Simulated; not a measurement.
**CH₃Cl₂Ga: a spread of methods and bases**

Aim: run CH₃Cl₂Ga under a spread of inputs, and see what each costs and gives.

Program: an electronic-structure code, Gaussian basis. Level of theory: the settings change from run to run. These are calculated values, not measurements.

### 1 The geometry

An earlier PBE0-D4 in a triple-zeta def2 set relaxation fixed the geometry.

7 atoms, charge 0, spin multiplicity 1.

Atoms are counted from 1 here; the program's logs count them from 0.

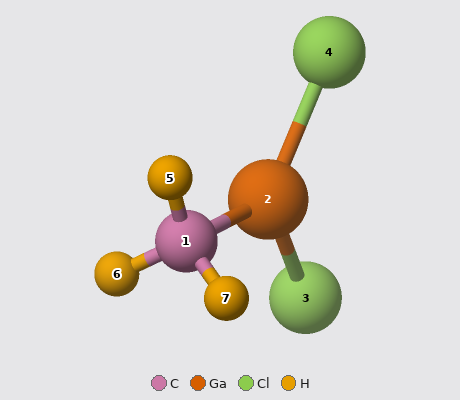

The structure; carbon pink, gallium orange, chlorine green, hydrogen amber; atoms are numbered from 1 in the order of the file.

As a file:

```xyz
7
charge 0, multiplicity 1
C    -0.2100    0.9792   -0.1186
Ga    0.1804   -0.9111    0.1065
Cl    1.8531   -1.6183    1.2348
Cl   -1.0057   -2.4710   -0.7474
H    -1.1601    1.1135   -0.6338
H    -0.2459    1.4633    0.8584
H     0.5883    1.4444   -0.6999
```

### 2 BLYP/def2-TZVPD

This run has charge -1, multiplicity 2, the search for lower states set to light.

File in.yaml:

```yaml
crystal:
  periodic: [false, false, false]
  atoms:
    - {symbol: C, position_ang: [-0.210015, 0.979231, -0.118610]}
    - {symbol: Ga, position_ang: [0.180372, -0.911056, 0.106475]}
    - {symbol: Cl, position_ang: [1.853066, -1.618317, 1.234841]}
    - {symbol: Cl, position_ang: [-1.005653, -2.471044, -0.747371]}
    - {symbol: H, position_ang: [-1.160100, 1.113497, -0.633794]}
    - {symbol: H, position_ang: [-0.245933, 1.463319, 0.858352]}
    - {symbol: H, position_ang: [0.588263, 1.444360, -0.699872]}
basis:
  gaussian: {orbitals: def2-TZVPD}
total_charge: -1
magnetization: {spin_polarized: true, initial_magnetization: 1}
hamiltonian: {xc: {name: BLYP}}
scf: {lower_state_search: light}
output: {forces: true}
```

Started as:

```bash
$ dft run in.yaml --threads 4 --pin off --events-out ev --progress --plain --max-ram 10444MiB
```

Output, shortened:

```text
Functional definition: BLYP
  name "BLYP"
  cite "Becke, Phys. Rev. A 38, 3098 (1988) doi:10.1103/PhysRevA.38.3098"
  cite "Lee, Yang & Parr, Phys. Rev. B 37, 785 (1988) doi:10.1103/PhysRevB.37.785"
[...]
1263 factors; their error is unknown
[...]
mean field -78514.81991613 eV, -2885.3664126612 hartree, gradient 9.1e-6 eV, S^2 0.750444; 5 other end points of the search recorded, 0 dependent functions left out
[...]
reference -78514.82021887 eV, -2885.3664237869 hartree; 38, 37 occupied and 172, 173 virtual orbitals, 1263 factors
Total energy: -78514.82021887 eV, -2885.3664237869 hartree
Atom 0 at    -0.210015     0.979231    -0.118610 Å, force    -0.163606     0.839876    -0.122388 eV/Å
Atom 1 at     0.180372    -0.911056     0.106475 Å, force    -0.209481     0.695997     0.005347 eV/Å
Atom 2 at     1.853066    -1.618317     1.234841 Å, force     1.576636    -0.557388     1.030552 eV/Å
Atom 3 at    -1.005653    -2.471044    -0.747371 Å, force    -1.140565    -1.393080    -0.855141 eV/Å
Atom 4 at    -1.160100     1.113497    -0.633794 Å, force    -0.300639     0.069144    -0.155051 eV/Å
Atom 5 at    -0.245933     1.463319     0.858352 Å, force    -0.044612     0.161890     0.337993 eV/Å
Atom 6 at     0.588263     1.444360    -0.699872 Å, force     0.282267     0.183561    -0.241313 eV/Å
Dipole moment:    -0.038129     0.216430    -0.035979 e Å
```

Wall time 9.5 s (4 threads of Arm Neoverse V1, shared host); peak memory 0.47 GiB.

Largest force 1.993 eV/Å, ⟨S²⟩ 0.750.

### 3 r2SCAN/def2-mTZVP

Set apart from the defaults: charge -1, multiplicity 2, rVV10 dispersion, the search for lower states set to off.

in.yaml, as its differences from that of step 2:

```diff
@@ -11,7 +11,6 @@
 basis:
-  gaussian: {orbitals: def2-TZVPD}
+  gaussian: {orbitals: def2-mTZVP}
 total_charge: -1
 magnetization: {spin_polarized: true, initial_magnetization: 1}
-hamiltonian: {xc: {name: BLYP}}
-scf: {lower_state_search: light}
-output: {forces: true}
+hamiltonian: {xc: {name: r2SCAN}, dispersion: rvv10}
+scf: {lower_state_search: off}
```

Same command.

Output, shortened:

```text
Functional definition: r2SCAN+rVV10
  name "r2SCAN+rVV10"
  cite "Furness, Kaplan, Ning, Perdew & Sun, J. Phys. Chem. Lett. 11, 8208 (2020) doi:10.1021/acs.jpclett.0c02405"
  cite "Furness, Kaplan, Ning, Perdew & Sun, J. Phys. Chem. Lett. 11, 9248 (2020) doi:10.1021/acs.jpclett.0c03077"
  cite "Vydrov & Van Voorhis, J. Chem. Phys. 133, 244103 (2010) doi:10.1063/1.3521275"
  cite "Sabatini, Gorni & de Gironcoli, Phys. Rev. B 87, 041108(R) (2013) doi:10.1103/PhysRevB.87.041108"
  cite "Ning et al., Phys. Rev. B 106, 075422 (2022) doi:10.1103/PhysRevB.106.075422"
  parent "r2scan"
[...]
1149 factors; their error is unknown
[...]
mean field -78507.35618812 eV, -2885.0921257160 hartree, gradient 4.9e-6 eV, S^2 0.756743; 0 other end points of the search recorded, 0 dependent functions left out
reference -78507.35620220 eV, -2885.0921262336 hartree; 38, 37 occupied and 70, 71 virtual orbitals, 1149 factors
Total energy: -78507.35620220 eV, -2885.0921262336 hartree
Checks for a lower state left out: stability, starts, cluster_reference, orbital_swaps, neighbouring_geometries, increment
```

It took 3.2 s on 4 threads of Arm Neoverse V1, shared host.

⟨S²⟩ 0.757.

### 4 BHLYP/cc-pVDZ

This run has multiplicity 3, D4 dispersion.

in.yaml, as its differences from that of step 3:

```diff
@@ -11,6 +11,5 @@
 basis:
-  gaussian: {orbitals: def2-mTZVP}
-total_charge: -1
-magnetization: {spin_polarized: true, initial_magnetization: 1}
-hamiltonian: {xc: {name: r2SCAN}, dispersion: rvv10}
-scf: {lower_state_search: off}
+  gaussian: {orbitals: cc-pVDZ}
+magnetization: {spin_polarized: true, initial_magnetization: 2}
+hamiltonian: {xc: {name: BHLYP}, dispersion: d4}
+output: {forces: true}
```

Same command.

Output, shortened:

```text
Functional definition: BHLYP
  name "BHLYP"
  cite "Becke, J. Chem. Phys. 98, 1372 (1993) doi:10.1063/1.464304"
  cite "Becke, Phys. Rev. A 38, 3098 (1988) doi:10.1103/PhysRevA.38.3098"
  cite "Lee, Yang & Parr, Phys. Rev. B 37, 785 (1988) doi:10.1103/PhysRevB.37.785"
[...]
974 factors; integrals over basis functions are off by at most 9.4e-4 eV
[...]
mean field -78504.42762444 eV, -2884.9845029860 hartree, gradient 1.6e-5 eV, S^2 2.012017; 6 other end points of the search recorded, 0 dependent functions left out
[...]
reference -78504.42779878 eV, -2884.9845093929 hartree; 38, 36 occupied and 54, 56 virtual orbitals, 974 factors
Total energy: -78504.67913416 eV, -2884.9937457978 hartree
Atom 0 at    -0.210015     0.979231    -0.118610 Å, force    -0.322327     3.747728    -0.411145 eV/Å
Atom 1 at     0.180372    -0.911056     0.106475 Å, force     0.180852    -2.054300     0.401453 eV/Å
Atom 2 at     1.853066    -1.618317     1.234841 Å, force     0.711426     0.193305     0.418423 eV/Å
Atom 3 at    -1.005653    -2.471044    -0.747371 Å, force    -0.654804    -0.245542    -0.530943 eV/Å
Atom 4 at    -1.160100     1.113497    -0.633794 Å, force    -0.148519    -0.714194    -0.040602 eV/Å
Atom 5 at    -0.245933     1.463319     0.858352 Å, force    -0.007029    -0.512067     0.318549 eV/Å
Atom 6 at     0.588263     1.444360    -0.699872 Å, force     0.240400    -0.414932    -0.155735 eV/Å
Dipole moment:    -0.164445     0.881898    -0.130258 e Å
```

It took 7.5 s on 4 threads of Arm Neoverse V1, shared host.

Largest force 3.784 eV/Å, dipole 4.35 D, ⟨S²⟩ 2.012.

### 5 RPA/cc-pVDZ

This run has charge +1, multiplicity 2, density fitting with cc-pVTZ-jkfit, the search for lower states set to full.

in.yaml, as its differences from that of step 4:

```diff
@@ -11,5 +11,7 @@
 basis:
-  gaussian: {orbitals: cc-pVDZ}
-magnetization: {spin_polarized: true, initial_magnetization: 2}
-hamiltonian: {xc: {name: BHLYP}, dispersion: d4}
-output: {forces: true}
+  gaussian: {orbitals: cc-pVDZ, fitting: {mean_field: cc-pVTZ-jkfit}}
+total_charge: 1
+magnetization: {spin_polarized: true, initial_magnetization: 1}
+hamiltonian: {xc: {name: HF}}
+correlation: {method: rpa}
+scf: {lower_state_search: full}
```

Launched as before.

Output, shortened:

```text
Functional definition: HF
  name "HF"
  cite "Fock, Z. Phys. 61, 126 (1930) doi:10.1007/BF01340294"
  parent pbe
[...]
618 factors; integrals over basis functions are off by at most 5.8e-2 eV
[...]
mean field -78411.84004597 eV, -2881.5819722353 hartree, gradient 1.9e-6 eV, S^2 0.759146; 17 other end points of the search recorded, 0 dependent functions left out
20 core orbitals not correlated: weight in the atoms' cores, before any rotation towards them, 1.000 or more for the frozen orbitals, at most 0.000 for the correlated occupied ones
reference -78411.84004597 eV, -2881.5819722353 hartree; 17, 16 occupied and 55, 56 virtual orbitals, 618 factors
Total energy: -78426.58568204 eV, -2882.1238643660 hartree
```

Run time: 11 s. Hardware: 4 threads of Arm Neoverse V1, shared host.

⟨S²⟩ 0.759.

### 6 BHLYP/STO-3G

Set apart from the defaults: unrestricted orbitals, D4 dispersion.

in.yaml, as its differences from that of step 5:

```diff
@@ -11,7 +11,4 @@
 basis:
-  gaussian: {orbitals: cc-pVDZ, fitting: {mean_field: cc-pVTZ-jkfit}}
-total_charge: 1
-magnetization: {spin_polarized: true, initial_magnetization: 1}
-hamiltonian: {xc: {name: HF}}
-correlation: {method: rpa}
-scf: {lower_state_search: full}
+  gaussian: {orbitals: STO-3G}
+magnetization: {spin_polarized: true, initial_magnetization: 0}
+hamiltonian: {xc: {name: BHLYP}, dispersion: d4}
```

Launched as before.

Output:

```text
Functional definition: BHLYP
  name "BHLYP"
  cite "Becke, J. Chem. Phys. 98, 1372 (1993) doi:10.1063/1.464304"
  cite "Becke, Phys. Rev. A 38, 3098 (1988) doi:10.1103/PhysRevA.38.3098"
  cite "Lee, Yang & Parr, Phys. Rev. B 37, 785 (1988) doi:10.1103/PhysRevB.37.785"
  parameter a = 0.5
  exchange = (1 - a)*b88_x + a*exact_x
  correlation = lyp_c
485 factors; integrals over basis functions are off by at most 6.3e-5 eV
mean field evaluation 1: about -77411.7934 eV, gradient 1.8e2 eV
mean field evaluation 2: about -77527.7900 eV, gradient 7.2e1 eV
mean field evaluation 4: about -77611.2710 eV, gradient 1.2e1 eV
mean field evaluation 8: about -77612.8286 eV, gradient 1.0e-1 eV
mean field evaluation 16: about -77612.8451 eV, gradient 3.2e-4 eV
mean field evaluation 32: about -77612.3349 eV, gradient 3.9e0 eV
mean field -77612.84505471 eV, -2852.2194478847 hartree, gradient 2.4e-5 eV, S^2 0.000000; 5 other end points of the search recorded, 0 dependent functions left out
reference -77612.84518697 eV, -2852.2194527454 hartree; 37, 37 occupied and 7, 7 virtual orbitals, 485 factors
Total energy: -77613.09652235 eV, -2852.2286891502 hartree
```

Run time: 1.2 s. Hardware: 4 threads of Arm Neoverse V1, shared host.

⟨S²⟩ 0.000.

### 7 LC-wPBE/pcseg-2

Set apart from the defaults: unrestricted orbitals, atoms shaken by 0.03 Å, high accuracy.

File in.yaml:

```yaml
crystal:
  periodic: [false, false, false]
  atoms:
    - {symbol: C, position_ang: [-0.217687, 0.979599, -0.149056]}
    - {symbol: Ga, position_ang: [0.163011, -0.896118, 0.163232]}
    - {symbol: Cl, position_ang: [1.819995, -1.637481, 1.242829]}
    - {symbol: Cl, position_ang: [-0.969319, -2.510554, -0.755370]}
    - {symbol: H, position_ang: [-1.205439, 1.053558, -0.653367]}
    - {symbol: H, position_ang: [-0.269832, 1.461207, 0.905579]}
    - {symbol: H, position_ang: [0.569361, 1.443343, -0.668001]}
basis:
  gaussian: {orbitals: pcseg-2}
magnetization: {spin_polarized: true, initial_magnetization: 0}
hamiltonian: {xc: {name: LC-wPBE}}
accuracy: high
output: {forces: true}
```

Launched as before.

Output, shortened:

```text
Functional definition: LC-wPBE
  name "LC-wPBE"
  cite "Vydrov & Scuseria, J. Chem. Phys. 125, 234109 (2006) doi:10.1063/1.2409292"
  cite "Heyd & Scuseria, J. Chem. Phys. 120, 7274 (2004) doi:10.1063/1.1668634"
  cite "Ernzerhof & Perdew, J. Chem. Phys. 109, 3313 (1998) doi:10.1063/1.476928"
  cite "Perdew, Burke & Ernzerhof, Phys. Rev. Lett. 77, 3865 (1996) doi:10.1103/PhysRevLett.77.3865"
  parent pbe
[...]
3077 factors; integrals over basis functions are off by at most 2.5e-8 eV
661 factors; integrals over basis functions are off by at most 2.1e-9 eV
[...]
mean field -78501.20092062 eV, -2884.8659238077 hartree, gradient 6.1e-8 eV, S^2 0.000000; 0 other end points of the search recorded, 0 dependent functions left out
[...]
reference -78501.20092062 eV, -2884.8659238077 hartree; 37, 37 occupied and 146, 146 virtual orbitals, 3077 factors
Total energy: -78501.20092062 eV, -2884.8659238077 hartree
Atom 0 at    -0.217687     0.979599    -0.149056 Å, force    -1.775869    -0.406871     2.604197 eV/Å
Atom 1 at     0.163011    -0.896118     0.163232 Å, force    -0.264189    -0.448224    -0.677882 eV/Å
Atom 2 at     1.819995    -1.637481     1.242829 Å, force    -0.003027     0.044740     0.094497 eV/Å
Atom 3 at    -0.969319    -2.510554    -0.755370 Å, force     0.345319     0.653097     0.392500 eV/Å
Atom 4 at    -1.205439     1.053558    -0.653367 Å, force     0.823244     0.199900     0.293889 eV/Å
Atom 5 at    -0.269832     1.461207     0.905579 Å, force    -0.042354    -0.673630    -1.846751 eV/Å
Atom 6 at     0.569361     1.443343    -0.668001 Å, force     0.916875     0.630989    -0.860450 eV/Å
Dipole moment:    -0.106002     0.642743     0.004921 e Å
```

It took 15 s on 4 threads of Arm Neoverse V1, shared host; peak memory 1.1 GiB.

Largest force 3.178 eV/Å, dipole 3.13 D, ⟨S²⟩ 0.000.

### 8 rPW86-PBE/cc-pVDZ

Options: charge +1, multiplicity 2, coordinates scaled by 1.05, density fitting with def2-universal-jkfit, D4 dispersion, relativity set to none.

File in.yaml:

```yaml
crystal:
  periodic: [false, false, false]
  atoms:
    - {symbol: C, position_ang: [-0.220515, 1.028193, -0.124540]}
    - {symbol: Ga, position_ang: [0.189391, -0.956608, 0.111798]}
    - {symbol: Cl, position_ang: [1.945719, -1.699233, 1.296583]}
    - {symbol: Cl, position_ang: [-1.055936, -2.594596, -0.784739]}
    - {symbol: H, position_ang: [-1.218105, 1.169171, -0.665484]}
    - {symbol: H, position_ang: [-0.258229, 1.536485, 0.901269]}
    - {symbol: H, position_ang: [0.617676, 1.516578, -0.734866]}
basis:
  gaussian: {orbitals: cc-pVDZ, fitting: {mean_field: def2-universal-jkfit}}
total_charge: 1
magnetization: {spin_polarized: true, initial_magnetization: 1}
hamiltonian: {xc: {name: rPW86-PBE}, dispersion: d4, pseudopotentials: {relativity: none}}
output: {forces: true}
```

The command is unchanged.

Output, shortened:

```text
Functional definition: rPW86-PBE
  name "rPW86-PBE"
  cite "Murray, Lee & Langreth, J. Chem. Theory Comput. 5, 2754 (2009) doi:10.1021/ct900365q"
  cite "Perdew, Burke & Ernzerhof, Phys. Rev. Lett. 77, 3865 (1996) doi:10.1103/PhysRevLett.77.3865"
  parent pbe
[...]
651 factors; integrals over basis functions are off by at most 2.9e-1 eV
[...]
mean field -78546.13690112 eV, -2886.5172906323 hartree, gradient 4.2e-6 eV, S^2 0.753074; 8 other end points of the search recorded, 0 dependent functions left out
[...]
reference -78546.13699972 eV, -2886.5172942558 hartree; 37, 36 occupied and 55, 56 virtual orbitals, 651 factors
Total energy: -78546.30586842 eV, -2886.5235000661 hartree
Atom 0 at    -0.220515     1.028193    -0.124540 Å, force    -0.344506     1.988914    -0.218661 eV/Å
Atom 1 at     0.189391    -0.956608     0.111798 Å, force     0.138916    -0.612918     0.074029 eV/Å
Atom 2 at     1.945719    -1.699233     1.296583 Å, force    -0.463362     0.374251    -0.307860 eV/Å
Atom 3 at    -1.055936    -2.594596    -0.784739 Å, force     0.260009     0.597680     0.193835 eV/Å
Atom 4 at    -1.218105     1.169171    -0.665484 Å, force     0.913786    -0.575115     0.509491 eV/Å
Atom 5 at    -0.258229     1.536485     0.901269 Å, force     0.089027    -0.893028    -0.775364 eV/Å
Atom 6 at     0.617676     1.516578    -0.734866 Å, force    -0.593870    -0.879784     0.524530 eV/Å
Dipole moment:    -0.145511     0.722115    -0.085036 e Å
```

It took 13 s on 4 threads of Arm Neoverse V1, shared host.

Largest force 2.030 eV/Å, ⟨S²⟩ 0.753.

### 9 revPBE0/aug-pcseg-2

Set apart from the defaults: unrestricted orbitals.

File in.yaml:

```yaml
crystal:
  periodic: [false, false, false]
  atoms:
    - {symbol: C, position_ang: [-0.210015, 0.979231, -0.118610]}
    - {symbol: Ga, position_ang: [0.180372, -0.911056, 0.106475]}
    - {symbol: Cl, position_ang: [1.853066, -1.618317, 1.234841]}
    - {symbol: Cl, position_ang: [-1.005653, -2.471044, -0.747371]}
    - {symbol: H, position_ang: [-1.160100, 1.113497, -0.633794]}
    - {symbol: H, position_ang: [-0.245933, 1.463319, 0.858352]}
    - {symbol: H, position_ang: [0.588263, 1.444360, -0.699872]}
basis:
  gaussian: {orbitals: aug-pcseg-2}
magnetization: {spin_polarized: true, initial_magnetization: 0}
hamiltonian: {xc: {name: revPBE0}}
```

The command is unchanged.

Output, shortened:

```text
Functional definition: revPBE0
  name "revPBE0"
  cite "Zhang & Yang, Phys. Rev. Lett. 80, 890 (1998) doi:10.1103/PhysRevLett.80.890"
  cite "Adamo & Barone, J. Chem. Phys. 110, 6158 (1999) doi:10.1063/1.478522"
  cite "Perdew, Burke & Ernzerhof, Phys. Rev. Lett. 77, 3865 (1996) doi:10.1103/PhysRevLett.77.3865"
[...]
1545 factors; their error is unknown
[...]
mean field -78507.14515002 eV, -2885.0843702088 hartree, gradient 3.0e-5 eV, S^2 0.000000; 0 other end points of the search recorded, 0 dependent functions left out
reference -78507.14521756 eV, -2885.0843726910 hartree; 37, 37 occupied and 237, 237 virtual orbitals, 1545 factors
Total energy: -78507.14521756 eV, -2885.0843726910 hartree
```

It took 12 s on 4 threads of Arm Neoverse V1, shared host; peak memory 1.2 GiB.

⟨S²⟩ 0.000.

### 10 PBE0-DH/x2c-TZVPPall

This run has atoms shaken by 0.08 Å, a grid of angular degree 11.

File in.yaml:

```yaml
crystal:
  periodic: [false, false, false]
  atoms:
    - {symbol: C, position_ang: [-0.191144, 1.108277, -0.153992]}
    - {symbol: Ga, position_ang: [0.184894, -0.850725, 0.001351]}
    - {symbol: Cl, position_ang: [1.815014, -1.667532, 1.178616]}
    - {symbol: Cl, position_ang: [-0.986537, -2.544286, -0.691614]}
    - {symbol: H, position_ang: [-1.049117, 1.091735, -0.705718]}
    - {symbol: H, position_ang: [-0.322524, 1.537157, 0.873773]}
    - {symbol: H, position_ang: [0.622631, 1.367314, -0.648048]}
basis:
  gaussian: {orbitals: x2c-TZVPPall, final_grid: {core_spheres: 5, valence_spheres: 4, degree: 11}}
hamiltonian: {xc: {name: PBE0-DH}}
output: {forces: true}
```

Same command.

Output, shortened:

```text
Functional definition: PBE0-DH
  name "PBE0-DH"
  cite "Brémond & Adamo, J. Chem. Phys. 135, 024106 (2011) doi:10.1063/1.3604569"
  cite "Perdew, Burke & Ernzerhof, Phys. Rev. Lett. 77, 3865 (1996) doi:10.1103/PhysRevLett.77.3865"
[...]
1239 factors; integrals over basis functions are off by at most 9.1e-4 eV
[...]
mean field -79084.25344370 eV, -2906.2927088239 hartree, gradient 5.3e-6 eV, S^2 0.000000; 0 other end points of the search recorded, 0 dependent functions left out
20 core orbitals not correlated: weight in the atoms' cores, before any rotation towards them, 1.000 or more for the frozen orbitals, at most 0.000 for the correlated occupied ones
reference -79084.25346707 eV, -2906.2927096824 hartree; 17, 17 occupied and 168, 168 virtual orbitals, 1239 factors
second order -26.31914934 eV of doubles, -0.00000000 eV of singles
[...]
Total energy: -79087.54336073 eV, -2906.4136110447 hartree
Relativity: scalar
Atom 0 at    -0.191144     1.108277    -0.153992 Å, force    -1.422308    -3.049963     4.490926 eV/Å
Atom 1 at     0.184894    -0.850725     0.001351 Å, force    -0.081181    -0.349608     0.755417 eV/Å
Atom 2 at     1.815014    -1.667532     1.178616 Å, force    -0.312704     0.369942    -0.332507 eV/Å
Atom 3 at    -0.986537    -2.544286    -0.691614 Å, force     0.256193     0.715178     0.021217 eV/Å
Atom 4 at    -1.049117     1.091735    -0.705718 Å, force    -2.310740     0.657603    -1.509675 eV/Å
Atom 5 at    -0.322524     1.537157     0.873773 Å, force     0.313561    -0.380339    -1.232347 eV/Å
Atom 6 at     0.622631     1.367314    -0.648048 Å, force     3.557179     2.037189    -2.193031 eV/Å
Dipole moment:    -0.132692     0.681762    -0.161313 e Å
```

It took 7 s on 4 threads of Arm Neoverse V1, shared host; peak memory 0.62 GiB.

Largest force 5.612 eV/Å, dipole 3.42 D.

### 11 The runs in one table

```
               level  charge  multiplicity  geometry  functions  energy (eV)   time
     BLYP/def2-TZVPD      -1             2   relaxed        210   -78514.820  9.5 s
   r2SCAN/def2-mTZVP      -1             2   relaxed        108   -78507.356  3.2 s
       BHLYP/cc-pVDZ       0             3   relaxed         92   -78504.679  7.5 s
         RPA/cc-pVDZ       1             2   relaxed         92   -78426.586   11 s
        BHLYP/STO-3G       0             1   relaxed         44   -77613.097  1.2 s
     LC-wPBE/pcseg-2       0             1    shaken        183   -78501.201   15 s
   rPW86-PBE/cc-pVDZ       1             2    scaled         92   -78546.306   13 s
 revPBE0/aug-pcseg-2       0             1   relaxed        274   -78507.145   12 s
PBE0-DH/x2c-TZVPPall       0             1    shaken        205   -79087.543    7 s
```

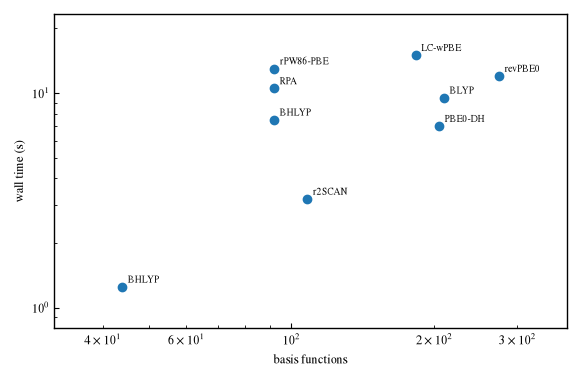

Wall time against the number of basis functions (shared host).

### 12 What came out

| quantity | value |
| --- | --- |
| runs | 9 |
| quickest | BHLYP/STO-3G, 1.2 s |
| slowest | LC-wPBE/pcseg-2, 15 s |
| spread of total energies, same state and geometry | 894.0 eV |

**Reading.** LC-wPBE/pcseg-2 took 12 times as long as BHLYP/STO-3G. The jobs differ in tasks and options as well as level. Total energies at one charge and spin differ by 894 eV between levels, so only differences within one level mean anything.
